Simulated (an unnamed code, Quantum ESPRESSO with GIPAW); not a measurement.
# Al3ScH12O12: 27Al MQMAS, from peak positions to sites

The structure was built from a prototype and need not be the compound's stable phase.

The model is Al3ScH12O12, made from AlH3O3: 1 of 4 Al replaced by Sc at random, relaxed by DFT; shifts by GIPAW (PBE, against aqueous Al3+), field gradients by PAW. The triple-quantum MAS spectrum is simulated at 14.1 T (156.6 MHz, spin 5/2), sheared, with both axes in ppm so that δ_F1 = δ_iso − (10/17) δ_QIS and the centre of gravity δ_F2 = δ_iso + δ_QIS.

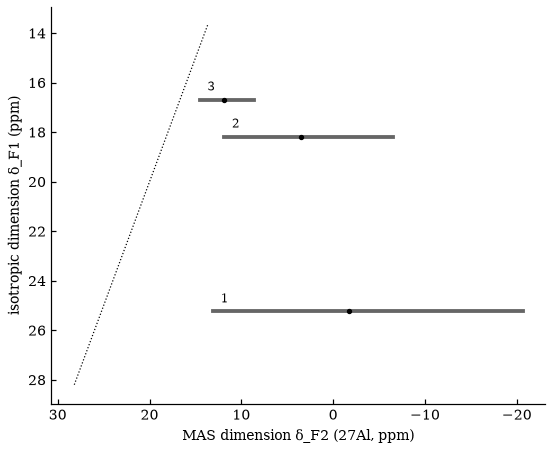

Each bar is the ridge of one atom, or of like atoms, drawn over its width; the dot is its centre of gravity, and the dotted line is δ_F1 = δ_F2.

| ridge | atoms | δ_F1 (ppm) | δ_F2 (ppm) |
| --- | --- | --- | --- |
| 1 | 1 | 25.24 | -1.75 |
| 2 | 1 | 18.18 | 3.51 |
| 3 | 1 | 16.68 | 11.92 |

**Question.** Find δ_iso and P_Q for each ridge.

δ_iso = (17 δ_F1 + 10 δ_F2) / 27 and δ_QIS = (17/27)(δ_F2 − δ_F1) = −6000 (P_Q/ν0)² ppm, with P_Q = |C_Q| (1 + η²/3)^½.

```
ridge  δ_iso (ppm)  P_Q (MHz)  surroundings in the model  mean bond (Å)  bridge angle (°)
    1         15.2       8.33                      Al[6]          1.940                 -
    2         12.7       6.14                      Al[6]          1.926                 -
    3         14.9       3.50                      Al[6]          1.953                 -
```

The last columns come from the model and can't be read from the spectrum alone. Sites with P_Q over about 8 MHz are hard to excite and would be weak in a measured spectrum. This is a single arrangement with periodic repeats, not an average over the disorder. In tests on four oxide crystals this set-up gave field gradients 4 to 9 % above those of a second PAW code at oxygen, and 6 % below at Al in corundum. The k mesh (2×2×2, shifted) is coarse and was not converged for this cell. The reference line of 27Al has a scatter of 4.0 ppm.

Wall times in the study that this comes from, which may hold more runs than are used here (PBE, ScAl3H12O12, 28 atoms), on shared hosts:

| program | run | k-mesh | cutoff | hardware | wall time |
| --- | --- | --- | --- | --- | --- |
| unnamed code | SCF and fields at the nuclei | 3×3×3 | 420 eV | 4 threads of Arm Neoverse V1 | 12 s |

Each time is that of one step. Some steps read the files of earlier runs, which need not all be listed here.

[Logs are printed without paths, hosts, clocks, repeated set-up lines and the standing remarks that a program may print on its own settings, such as how far it seeks lower states.]

[Hosts, paths, dates, database ids (printed as entryN), source tags and the programs' standing remarks are cut or masked in the printed files.]

[Where a shifted k mesh is named, it is that of the shielding runs; field gradients and relaxations by the unnamed code can have run on the unshifted mesh.]

[This study's Quantum ESPRESSO runs used a patched development version (8.0dev).]
